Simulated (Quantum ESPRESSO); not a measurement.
**Energy of TiAl along an even scaling of the cell**

System: TiAl (P4/mmm, 2 atoms in the cell).
Method: Kohn-Sham DFT of a periodic cell, LDA, GBRV 1.5 LDA, no spin polarisation (Quantum ESPRESSO 7.5).

The 7 runs differ only in the geometry, by an even scaling of the cell at fixed fractional positions. The structure derives from an entry of the Crystallography Open Database.

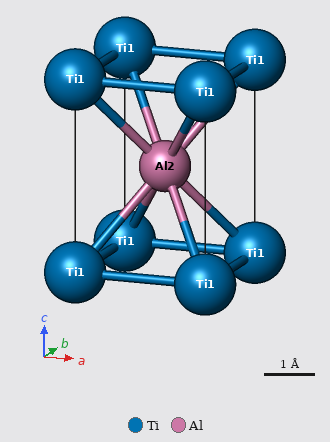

Figure 1. The structure of run 4 (ball-and-stick view of the cell of the calculation, seen slightly off an axis; atoms are numbered from 1 in the order of the input). An atom can appear more than once, as a periodic image.

## Input of run 4
```
&CONTROL
  calculation = 'scf'
  prefix = 'pwscf'
  outdir = './tmp'
  pseudo_dir = './pseudo'
  tprnfor = .true.
  tstress = .true.
  disk_io = 'nowf'
/
&SYSTEM
  ibrav = 0
  nat = 2
  ntyp = 2
  ecutwfc = 45
  ecutrho = 360
  nbnd = 13
  occupations = 'smearing'
  smearing = 'fd'
  degauss = 0.00367493
/
&ELECTRONS
  conv_thr = 4d-10
  electron_maxstep = 120
  mixing_beta = 0.5
/
ATOMIC_SPECIES
Ti    47.8670 ti_lda_v1.4.uspp.F.UPF
Al    26.9815 al_lda_v1.uspp.F.UPF
CELL_PARAMETERS angstrom
   2.8373000000    0.0000000000    0.0000000000
   0.0000000000    2.8373000000    0.0000000000
   0.0000000000    0.0000000000    4.0591000000
ATOMIC_POSITIONS crystal
Ti     0.0000000000    0.0000000000    0.0000000000
Al     0.5000000000    0.5000000000    0.5000000000
K_POINTS automatic
9 9 7 0 0 0
```

Command:
```bash
OMP_NUM_THREADS=1 mpirun -n 2 pw.x -nk 2 -in pw.in > pw.out
```

Run 6 differs from it as follows:
```diff
-   2.8373000000    0.0000000000    0.0000000000
-   0.0000000000    2.8373000000    0.0000000000
-   0.0000000000    0.0000000000    4.0591000000
+   2.8746371765    0.0000000000    0.0000000000
+   0.0000000000    2.8746371765    0.0000000000
+   0.0000000000    0.0000000000    4.1125153360
```

## Results, with one run withheld

```tsv
run	volume per atom (Å³)	free energy per atom, from the lowest run given (meV)	pressure (GPa)
1	15.358	0.00	−0.49
2	15.685	3.57	−3.04
3	16.012	12.09	−5.33
4	16.338	25.04	−7.39
5	16.665	41.98	−9.25
6	16.992	?	?
7	17.319	86.26	−12.42
```

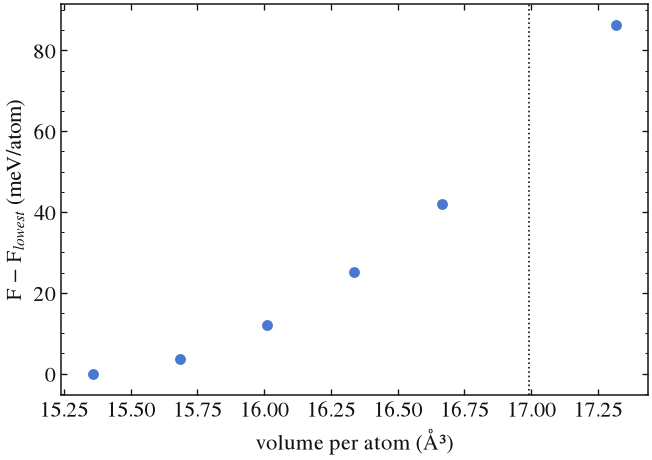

Figure 2. Free energy per atom of the runs given; the dotted line marks run 6.

What should run 6 give?

A cubic polynomial in V^(−2/3) (the Birch–Murnaghan form), fitted to the 6 runs given, misses them by at most 0.01 meV per atom. With x = V^(−2/3) − 0.15614 Å⁻², it reads F = 19.372 − 6386.8 x + 5.2305e+05 x² + 2.2971e+05 x³ (meV per atom). At run 6 it gives 62.52 meV per atom, and the run itself gives 62.51. The slope of the fit gives a pressure −dF/dV of −10.87 GPa there, and the run prints −10.92 GPa. The fit has no minimum inside this range.

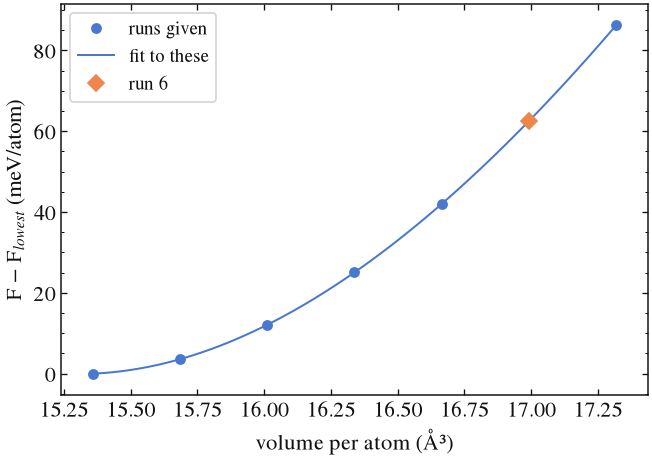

Figure 3. The fit and the withheld run.

## Some lines of the output (run 6)
```
[...]
     number of k points=    60  Fermi-Dirac smearing, width (Ry)=  0.0037
     total energy              =    -125.73397595 Ry
     total energy              =    -125.80511242 Ry
     total energy              =    -125.93450539 Ry
     total energy              =    -125.93773564 Ry
     total energy              =    -125.93776486 Ry
     total energy              =    -125.93776590 Ry
     total energy              =    -125.93776617 Ry
     total energy              =    -125.93776621 Ry
     the Fermi energy is    10.1020 ev
!    total energy              =    -125.93776621 Ry
     The total energy is F=E-TS. E is the sum of the following terms:
     Computing stress (Cartesian axis) and pressure
          total   stress  (Ry/bohr**3)                   (kbar)     P=     -109.21
```

Notes on the run: negative rho.

Run times: 7 timed runs behind this (LDA single point; inputs of 2 atoms) took 6.4 to 7.1 s of wall time each (median 6.9 s), on 2 MPI ranks of Arm Neoverse V2. The hosts were shared, so the times are rough.
